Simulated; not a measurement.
# Optical response of ZnS

Wurtzite-2H (ZnS) in the hexagonal space group P6₃mc, with a = 3.811 Å and c = 6.234 Å. The response was computed with PBE, from independent transitions between the bands, on a mesh of 12 × 12 × 6 k-points with the bands interpolated in between, with Gaussian lines of 0.17 eV full width.

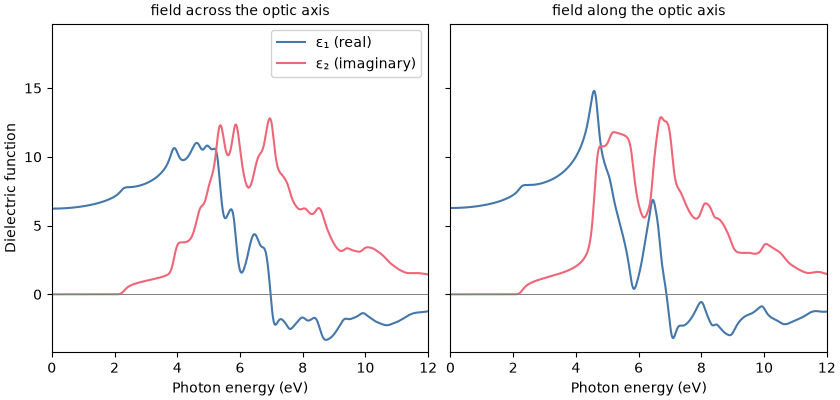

The curve of ε₁ starts from ε∞ = 6.23 with the field across the optic axis, which gives a refractive index of 2.50 for light well below the gap. ε₂ is largest at 7.0 eV (12.8) and almost as large at 5.4 eV, with a further clear peak at 5.9 eV. ε₁ turns negative at 7.0 eV. With the field along the optic axis, ε₁ starts from 6.28 (an index of 2.51). ε₂ is largest at 6.7 eV, where it reaches 12.9, with further clear peaks at 5.2 and 8.1 eV. ε₁ turns negative at 6.9 eV. The smallest vertical gap is 2.25 eV.

Excitons are missing, so measured absorption is stronger near its onset. Local fields are left out too. Since PBE tends to underestimate gaps, a measured spectrum probably starts at higher energy, and what the run absorbs below the true gap is an error of the functional.

The run (SCF, optical response and bands, PBE, ZnS, 4 atoms, k-mesh 7×7×4, cutoff 420 eV, dense mesh 12×12×6) took 52 s on 4 threads of Arm Neoverse V1, shared host.
